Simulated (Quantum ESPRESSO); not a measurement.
# NdZn: a ladder in the form of the Hubbard term

Two starts of NdZn are run at each rung of the form of the Hubbard term.

Main program and level: Quantum ESPRESSO 7.5; PBE with U = 4.8 eV on Nd f (atomic projectors); plane waves with SSSP 1.3 efficiency PBE potentials, no spin-orbit coupling (settings of the first rung).

## Step 1: The starting structure

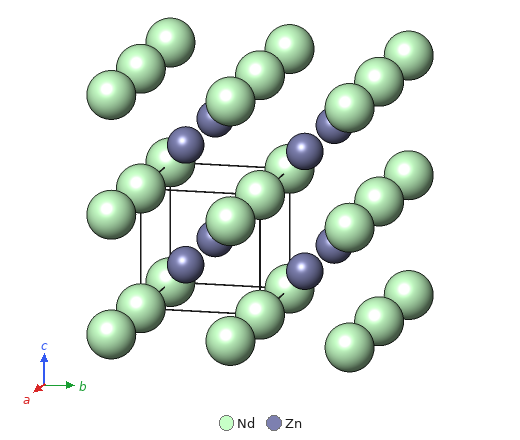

The cell as given, slightly off an axis (neodymium light green, zinc blue). 2×2×2 cells are drawn. Some periodic images of atoms are drawn too.

Coordinates:

```cif
data_structure
_symmetry_space_group_name_H-M 'P 1'
_symmetry_Int_Tables_number 1
_cell_length_a 3.6570
_cell_length_b 3.6570
_cell_length_c 3.6570
_cell_angle_alpha 90.000
_cell_angle_beta 90.000
_cell_angle_gamma 90.000
_cell_volume 48.91
loop_
_atom_site_label
_atom_site_type_symbol
_atom_site_fract_x
_atom_site_fract_y
_atom_site_fract_z
_atom_site_occupancy
Nd1 Nd 0.00000 0.00000 0.00000 1
Zn2 Zn 0.50000 0.50000 0.50000 1
```

The cell comes from the Crystallography Open Database.

## Step 2: Rung 1, start ferro +

Contents of pw.in:

```
&CONTROL
  calculation = 'scf'
  prefix = 'pwscf'
  outdir = './tmp'
  pseudo_dir = './pseudo'
  disk_io = 'nowf'
/
&SYSTEM
  ibrav = 0
  nat = 2
  ntyp = 2
  ecutwfc = 50
  ecutrho = 400
  nbnd = 26
  occupations = 'smearing'
  smearing = 'fd'
  degauss = 0.00367493
  nspin = 2
  starting_magnetization(1) = 0.2143
  starting_magnetization(2) = 0
/
&ELECTRONS
  conv_thr = 4d-09
  electron_maxstep = 150
  mixing_beta = 0.3
  startingwfc = 'atomic'
/
ATOMIC_SPECIES
Nd    144.2420 Nd.paw.z_14.atompaw.wentzcovitch.v1.2.upf
Zn     65.3800 Zn_pbe_v1.uspp.F.UPF
CELL_PARAMETERS bohr
   6.9107284378    0.0000000000    0.0000000000
   0.0000000000    6.9107284378    0.0000000000
   0.0000000000    0.0000000000    6.9107284378
ATOMIC_POSITIONS crystal
Nd      0.0000000000    0.0000000000    0.0000000000
Zn      0.5000000000    0.5000000000    0.5000000000
K_POINTS automatic
8 8 8 0 0 0
HUBBARD {atomic}
U Nd-4f 4.8000
```

Command:

```console
> OMP_NUM_THREADS=1 mpirun -n 4 pw.x -nk 4 -in pw.in > pw.out
```

Log:

```text
Program PWSCF v.7.5 starts

     file Nd.paw.z_14.atompaw.wentzcovitch.v1.2.upf: wavefunction(s)  6S 0P 5D 0D 0F renormalized
     Message from routine setup:
     using ibrav=0 with symmetry is DISCOURAGED, use correct ibrav instead

     K-points division:     npool     =       4
     Subspace diagonalization in iterative solution of the eigenvalue problem:

     bravais-lattice index     =            0
     lattice parameter (alat)  =       6.9107  a.u.
     unit-cell volume          =     330.0437 (a.u.)^3
     number of atoms/cell      =            2
     number of atomic types    =            2
     number of electrons       =        34.00
     number of Kohn-Sham states=           26
     kinetic-energy cutoff     =      50.0000  Ry
     charge density cutoff     =     400.0000  Ry
     scf convergence threshold =      4.0E-09
     mixing beta               =       0.3000
     number of iterations used =            8  plain     mixing
     Exchange-correlation= SLA  PW   PBE  PBE
                           (   1   4   3   4   0   0   0)
     Hubbard projectors: atomic
     Hubbard parameters of DFT+U (Dudarev formulation) in eV:
     U(Nd-4f) =  4.8000

     Internal variables: lda_plus_u =T, lda_plus_u_kind = 0

     Internal variables: orbital_resolved =F, hub_pot_fix =F, apply_U = F

     celldm(1)=   6.910728  celldm(2)=   0.000000  celldm(3)=   0.000000
     celldm(4)=   0.000000  celldm(5)=   0.000000  celldm(6)=   0.000000

     crystal axes: (cart. coord. in units of alat)
               a(1) = (   1.000000   0.000000   0.000000 )
               a(2) = (   0.000000   1.000000   0.000000 )
               a(3) = (   0.000000   0.000000   1.000000 )

     reciprocal axes: (cart. coord. in units 2 pi/alat)
               b(1) = (  1.000000  0.000000  0.000000 )
               b(2) = (  0.000000  1.000000  0.000000 )
               b(3) = (  0.000000  0.000000  1.000000 )

     PseudoPot. # 1 for Nd read from file:
     Nd.paw.z_14.atompaw.wentzcovitch.v1.2.upf
     Pseudo is Projector augmented-wave + core cor, Zval = 14.0

     PseudoPot. # 2 for Zn read from file:
     Zn_pbe_v1.uspp.F.UPF
     Pseudo is Ultrasoft, Zval = 20.0

     atomic species   valence    mass     pseudopotential
     Nd               14.00   144.24200     Nd( 1.00)
     Zn               20.00    65.38000     Zn( 1.00)

     Starting magnetic structure
     atomic species   magnetization
     Nd              0.214
     Zn              0.000

     48 Sym. Ops., with inversion, found

   Cartesian axes

     site n.     atom                  positions (alat units)
         1        Nd     tau(   1) = (   0.0000000   0.0000000   0.0000000  )
         2        Zn     tau(   2) = (   0.5000000   0.5000000   0.5000000  )

     number of k points=    35  Fermi-Dirac smearing, width (Ry)=  0.0037
                       cart. coord. in units 2pi/alat
        k(    1) = (   0.0000000   0.0000000   0.0000000), wk =   0.0019531
        k(    2) = (   0.0000000   0.0000000   0.1250000), wk =   0.0117188
        k(    3) = (   0.0000000   0.0000000   0.2500000), wk =   0.0117188
        k(    4) = (   0.0000000   0.0000000   0.3750000), wk =   0.0117188
        k(    5) = (   0.0000000   0.0000000  -0.5000000), wk =   0.0058594
        [... 30 further k-points ...]

     Dense  grid:    44395 G-vectors     FFT dimensions: (  45,  45,  45)

     Smooth grid:    15659 G-vectors     FFT dimensions: (  32,  32,  32)

     Generating pointlists ...
     new r_m :   0.3572 (alat units)  2.4688 (a.u.) for type    1
     new r_m :   0.3572 (alat units)  2.4688 (a.u.) for type    2

     Initial potential from superposition of free atoms

     starting charge      33.9937, renormalised to      34.0000

     STARTING HUBBARD OCCUPATIONS:

     =================== HUBBARD OCCUPATIONS ===================
     ------------------------ ATOM    1 ------------------------
     Tr[ns(  1)] (up, down, total) =   3.00000  0.00000  3.00000
     Atomic magnetic moment for atom   1 =   3.00000
     [... lines left out ...]
     Number of occupied Hubbard levels =    3.0000

     Atomic wfc used for Hubbard projectors are NOT orthogonalized

     Starting wfcs are   45 atomic wfcs
     Checking if some PAW data can be deallocated...

     Self-consistent Calculation

     iteration #  1     ecut=    50.00 Ry     beta= 0.30
     Davidson diagonalization with overlap
     ethr =  1.00E-02,  avg # of iterations =  1.9

     =================== HUBBARD OCCUPATIONS ===================
     ------------------------ ATOM    1 ------------------------
     Tr[ns(  1)] (up, down, total) =   4.88211  0.01377  4.89588
     Atomic magnetic moment for atom   1 =   4.86834
     [... lines left out ...]
     Number of occupied Hubbard levels =    4.8959

     total energy              =    -998.03300253 Ry
     estimated scf accuracy    <       1.63523240 Ry

     total magnetization       =     5.34 Bohr mag/cell
     absolute magnetization    =     5.35 Bohr mag/cell

     iteration #  2     ecut=    50.00 Ry     beta= 0.30
     Davidson diagonalization with overlap
     ethr =  4.81E-03,  avg # of iterations =  4.2

     total energy              =    -998.23452675 Ry
     estimated scf accuracy    <       6.95333182 Ry

     total magnetization       =     1.09 Bohr mag/cell
     absolute magnetization    =     1.09 Bohr mag/cell

     [... further iterations left out ...]

     iteration # 31     ecut=    50.00 Ry     beta= 0.30
     Davidson diagonalization with overlap
     ethr =  1.35E-10,  avg # of iterations =  2.1

     total energy              =    -998.90365668 Ry
     estimated scf accuracy    <       0.00000003 Ry

     total magnetization       =     4.05 Bohr mag/cell
     absolute magnetization    =     4.05 Bohr mag/cell

     iteration # 32     ecut=    50.00 Ry     beta= 0.30
     Davidson diagonalization with overlap
     ethr =  7.59E-11,  avg # of iterations =  1.3

     Magnetic moment per site  (integrated on atomic sphere of radius R)
     atom   1 (R=0.357)  charge= 11.8501  magn=  3.7399
     atom   2 (R=0.357)  charge= 19.5157  magn=  0.0567

     End of self-consistent calculation

     =================== HUBBARD OCCUPATIONS ===================
     ------------------------ ATOM    1 ------------------------
     Tr[ns(  1)] (up, down, total) =   3.75937  0.01622  3.77559
     Atomic magnetic moment for atom   1 =   3.74315
     [... lines left out ...]
     Number of occupied Hubbard levels =    3.7756

     [... lines left out ...]
     the Fermi energy is    12.2113 ev

!    total energy              =    -998.90365668 Ry
     estimated scf accuracy    <          2.3E-09 Ry
     smearing contrib. (-TS)   =      -0.00187850 Ry
     internal energy E=F+TS    =    -998.90177818 Ry

     The total energy is F=E-TS. E is the sum of the following terms:
     one-electron contribution =    -443.84208201 Ry
     hartree contribution      =     240.94477658 Ry
     xc contribution           =     -56.60283108 Ry
     ewald contribution        =    -309.67986374 Ry
     Hubbard energy            =       0.04629029 Ry
     one-center paw contrib.   =    -429.76806823 Ry

     total magnetization       =     4.05 Bohr mag/cell
     absolute magnetization    =     4.05 Bohr mag/cell

     convergence has been achieved in  32 iterations

=------------------------------------------------------------------------------=
   JOB DONE.
=------------------------------------------------------------------------------=
```

Wall time 67 s (4 MPI ranks of Intel Xeon Platinum 8375C at 2.90GHz (Ice Lake), shared host); peak memory 0.93 GiB.

Spin moment in the atom's sphere by atom:

```tsv
atom	spin moment in the atom's sphere (μB)
Nd1	3.74
Zn2	0.06
```

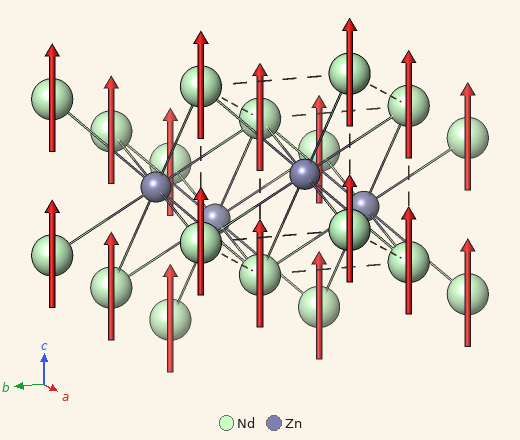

Spin moment in the atom's sphere as arrows, the longest 3.74 μB. Up and down stand for the sign. Arrows give size and sign along the axis of quantisation, drawn up and down the page. 2×2×1 cells are drawn. Some periodic images of atoms are drawn too.

Numbers from this step:

* magnetization: 4.053 μB
* final state: ferromagnetic

## Step 3: Rung 1, start antiferro q=(0,1/2,1/2) +-

The wavevector q is in fractions of the reciprocal vectors of the crystal's primitive cell, as the cells of these inputs are built from it; moments change sign between cells as cos(2π q·R).

Contents of pw.in:

```
&CONTROL
  calculation = 'scf'
  prefix = 'pwscf'
  outdir = './tmp'
  pseudo_dir = './pseudo'
  disk_io = 'nowf'
/
&SYSTEM
  ibrav = 0
  nat = 4
  ntyp = 3
  ecutwfc = 50
  ecutrho = 400
  nbnd = 44
  occupations = 'smearing'
  smearing = 'fd'
  degauss = 0.00367493
  nspin = 2
  starting_magnetization(1) = 0.2143
  starting_magnetization(2) = -0.2143
  starting_magnetization(3) = 0
/
&ELECTRONS
  conv_thr = 8d-09
  electron_maxstep = 150
  mixing_beta = 0.3
  startingwfc = 'atomic'
/
ATOMIC_SPECIES
Nd1   144.2420 Nd.paw.z_14.atompaw.wentzcovitch.v1.2.upf
Nd2   144.2420 Nd.paw.z_14.atompaw.wentzcovitch.v1.2.upf
Zn     65.3800 Zn_pbe_v1.uspp.F.UPF
CELL_PARAMETERS bohr
   6.9107284378    0.0000000000    0.0000000000
   0.0000000000   13.8214568755    0.0000000000
   0.0000000000    6.9107284378    6.9107284378
ATOMIC_POSITIONS crystal
Nd1     0.0000000000    0.0000000000    0.0000000000
Nd2     0.0000000000    0.5000000000    0.0000000000
Zn      0.5000000000    0.0000000000    0.5000000000
Zn      0.5000000000    0.5000000000    0.5000000000
K_POINTS automatic
8 4 8 0 0 0
HUBBARD {atomic}
U Nd1-4f 4.8000
U Nd2-4f 4.8000
```

Log:

```text
     [... lines left out ...]
Program PWSCF v.7.5 starts
     [... lines left out ...]
     number of atoms/cell      =            4
     [... lines left out ...]
     number of electrons       =        68.00
     number of Kohn-Sham states=           44
     kinetic-energy cutoff     =      50.0000  Ry
     charge density cutoff     =     400.0000  Ry
     scf convergence threshold =      8.0E-09
     [... lines left out ...]
     16 Sym. Ops., with inversion, found
     [... lines left out ...]
     number of k points=    45  Fermi-Dirac smearing, width (Ry)=  0.0037
     [... lines left out ...]
     iteration # 48     ecut=    50.00 Ry     beta= 0.30
     [... lines left out ...]
     Magnetic moment per site  (integrated on atomic sphere of radius R)
     atom   1 (R=0.357)  charge= 11.7687  magn=  3.5558
     atom   2 (R=0.357)  charge= 11.7687  magn= -3.5558
     atom   3 (R=0.357)  charge= 19.5233  magn=  0.0000
     atom   4 (R=0.357)  charge= 19.5233  magn= -0.0000
     [... lines left out ...]
     Tr[ns(  1)] (up, down, total) =   3.54128  0.02112  3.56241
     [... lines left out ...]
     Tr[ns(  2)] (up, down, total) =   0.02112  3.54127  3.56239
     [... lines left out ...]
     the Fermi energy is    12.3388 ev
!    total energy              =   -1997.73767094 Ry
     estimated scf accuracy    <          2.1E-09 Ry
     smearing contrib. (-TS)   =      -0.00486502 Ry
     [... lines left out ...]
     total magnetization       =     0.00 Bohr mag/cell
     absolute magnetization    =     7.70 Bohr mag/cell
     convergence has been achieved in  48 iterations
```

Run time: 6.9 min. Hardware: 4 MPI ranks; peak memory 1.6 GiB; 27 min of CPU time.

Spin moment in the atom's sphere by atom:

```tsv
atom	spin moment in the atom's sphere (μB)
Nd1	3.56
Nd2	-3.56
Zn3	0.00
Zn4	0.00
```

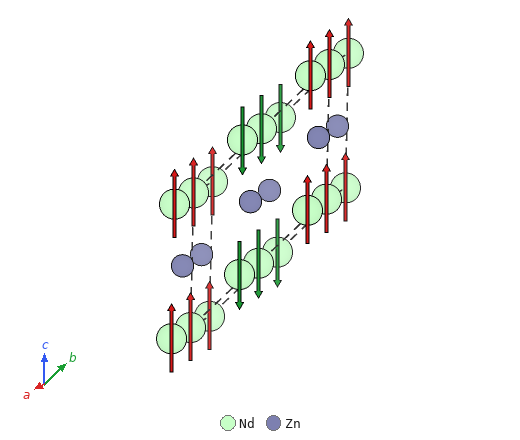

Spin moment in the atom's sphere as arrows, the longest 3.56 μB. Up and down stand for the sign. Arrows give size and sign along the axis of quantisation, drawn up and down the page. The two directions have two colours. 2×1×1 cells are drawn. Some periodic images of atoms are drawn too.

This step gave:

```
magnetization : 0 μB
final state   : antiferromagnetic
```

## Step 4: Rung 2, start ferro +

Contents of pw.in:

```
&CONTROL
  calculation = 'scf'
  prefix = 'pwscf'
  outdir = './tmp'
  pseudo_dir = './pseudo'
  disk_io = 'nowf'
/
&SYSTEM
  ibrav = 0
  nat = 2
  ntyp = 2
  ecutwfc = 50
  ecutrho = 400
  nbnd = 26
  occupations = 'smearing'
  smearing = 'fd'
  degauss = 0.00367493
  nspin = 2
  starting_magnetization(1) = 0.2143
  starting_magnetization(2) = 0
/
&ELECTRONS
  conv_thr = 4d-09
  electron_maxstep = 150
  mixing_beta = 0.3
  startingwfc = 'atomic'
/
ATOMIC_SPECIES
Nd    144.2420 Nd.paw.z_14.atompaw.wentzcovitch.v1.2.upf
Zn     65.3800 Zn_pbe_v1.uspp.F.UPF
CELL_PARAMETERS bohr
   6.9107284378    0.0000000000    0.0000000000
   0.0000000000    6.9107284378    0.0000000000
   0.0000000000    0.0000000000    6.9107284378
ATOMIC_POSITIONS crystal
Nd      0.0000000000    0.0000000000    0.0000000000
Zn      0.5000000000    0.5000000000    0.5000000000
K_POINTS automatic
8 8 8 0 0 0
HUBBARD {norm-atomic}
U Nd-4f 4.8000
```

Log:

```text
     [... lines left out ...]
Program PWSCF v.7.5 starts
     [... lines left out ...]
     number of atoms/cell      =            2
     [... lines left out ...]
     number of electrons       =        34.00
     number of Kohn-Sham states=           26
     kinetic-energy cutoff     =      50.0000  Ry
     charge density cutoff     =     400.0000  Ry
     scf convergence threshold =      4.0E-09
     [... lines left out ...]
     48 Sym. Ops., with inversion, found
     [... lines left out ...]
     number of k points=    35  Fermi-Dirac smearing, width (Ry)=  0.0037
     [... lines left out ...]
     iteration # 28     ecut=    50.00 Ry     beta= 0.30
     [... lines left out ...]
     Magnetic moment per site  (integrated on atomic sphere of radius R)
     atom   1 (R=0.357)  charge= 11.8496  magn=  3.7387
     atom   2 (R=0.357)  charge= 19.5157  magn=  0.0566
     [... lines left out ...]
     Tr[ns(  1)] (up, down, total) =   3.75446  0.01622  3.77069
     [... lines left out ...]
     the Fermi energy is    12.2121 ev
!    total energy              =    -998.90313748 Ry
     estimated scf accuracy    <          2.7E-09 Ry
     smearing contrib. (-TS)   =      -0.00188986 Ry
     [... lines left out ...]
     total magnetization       =     4.05 Bohr mag/cell
     absolute magnetization    =     4.05 Bohr mag/cell
     convergence has been achieved in  28 iterations
```

The job ended after 55 s (4 MPI ranks; peak memory 0.93 GiB).

Numbers from this step:

* magnetization: 4.052 μB
* final state: ferromagnetic
* largest moment: 3.739 μB

## Step 5: Rung 2, start antiferro q=(0,1/2,1/2) +-

Contents of pw.in:

```
&CONTROL
  calculation = 'scf'
  prefix = 'pwscf'
  outdir = './tmp'
  pseudo_dir = './pseudo'
  disk_io = 'nowf'
/
&SYSTEM
  ibrav = 0
  nat = 4
  ntyp = 3
  ecutwfc = 50
  ecutrho = 400
  nbnd = 44
  occupations = 'smearing'
  smearing = 'fd'
  degauss = 0.00367493
  nspin = 2
  starting_magnetization(1) = 0.2143
  starting_magnetization(2) = -0.2143
  starting_magnetization(3) = 0
/
&ELECTRONS
  conv_thr = 8d-09
  electron_maxstep = 150
  mixing_beta = 0.3
  startingwfc = 'atomic'
/
ATOMIC_SPECIES
Nd1   144.2420 Nd.paw.z_14.atompaw.wentzcovitch.v1.2.upf
Nd2   144.2420 Nd.paw.z_14.atompaw.wentzcovitch.v1.2.upf
Zn     65.3800 Zn_pbe_v1.uspp.F.UPF
CELL_PARAMETERS bohr
   6.9107284378    0.0000000000    0.0000000000
   0.0000000000   13.8214568755    0.0000000000
   0.0000000000    6.9107284378    6.9107284378
ATOMIC_POSITIONS crystal
Nd1     0.0000000000    0.0000000000    0.0000000000
Nd2     0.0000000000    0.5000000000    0.0000000000
Zn      0.5000000000    0.0000000000    0.5000000000
Zn      0.5000000000    0.5000000000    0.5000000000
K_POINTS automatic
8 4 8 0 0 0
HUBBARD {norm-atomic}
U Nd1-4f 4.8000
U Nd2-4f 4.8000
```

Log:

```text
     [... lines left out ...]
Program PWSCF v.7.5 starts
     [... lines left out ...]
     number of atoms/cell      =            4
     [... lines left out ...]
     number of electrons       =        68.00
     number of Kohn-Sham states=           44
     kinetic-energy cutoff     =      50.0000  Ry
     charge density cutoff     =     400.0000  Ry
     scf convergence threshold =      8.0E-09
     [... lines left out ...]
     16 Sym. Ops., with inversion, found
     [... lines left out ...]
     number of k points=    45  Fermi-Dirac smearing, width (Ry)=  0.0037
     [... lines left out ...]
     iteration # 46     ecut=    50.00 Ry     beta= 0.30
     [... lines left out ...]
     Magnetic moment per site  (integrated on atomic sphere of radius R)
     atom   1 (R=0.357)  charge= 11.7683  magn=  3.5546
     atom   2 (R=0.357)  charge= 11.7683  magn= -3.5546
     atom   3 (R=0.357)  charge= 19.5234  magn=  0.0000
     atom   4 (R=0.357)  charge= 19.5234  magn= -0.0000
     [... lines left out ...]
     Tr[ns(  1)] (up, down, total) =   3.53576  0.02113  3.55689
     [... lines left out ...]
     Tr[ns(  2)] (up, down, total) =   0.02113  3.53575  3.55689
     [... lines left out ...]
     the Fermi energy is    12.3394 ev
!    total energy              =   -1997.73649143 Ry
     estimated scf accuracy    <          4.8E-09 Ry
     smearing contrib. (-TS)   =      -0.00488312 Ry
     [... lines left out ...]
     total magnetization       =    -0.00 Bohr mag/cell
     absolute magnetization    =     7.70 Bohr mag/cell
     convergence has been achieved in  46 iterations
```

Wall time 6.5 min (4 MPI ranks); peak memory 1.6 GiB; 26 min of CPU time.

This step gave:

```
magnetization  : 0 μB
final state    : antiferromagnetic
largest moment : 3.555 μB
```

(Part 1 of 2 ends here.)

[Logs and program files are shortened in this print: banners, set-up blocks, solver, clock and traceback lines can be left out without a mark of their own.]

[Logs are printed without paths, hosts, clocks, repeated set-up lines and the standing remarks that a program may print on its own settings, such as how far it seeks lower states.]

[Hosts, paths, dates, database ids (printed as entryN), source tags and the programs' standing remarks are cut or masked in the printed files.]

[Where a cell is said to come from a database of computed structures, the database is the Materials Project.]
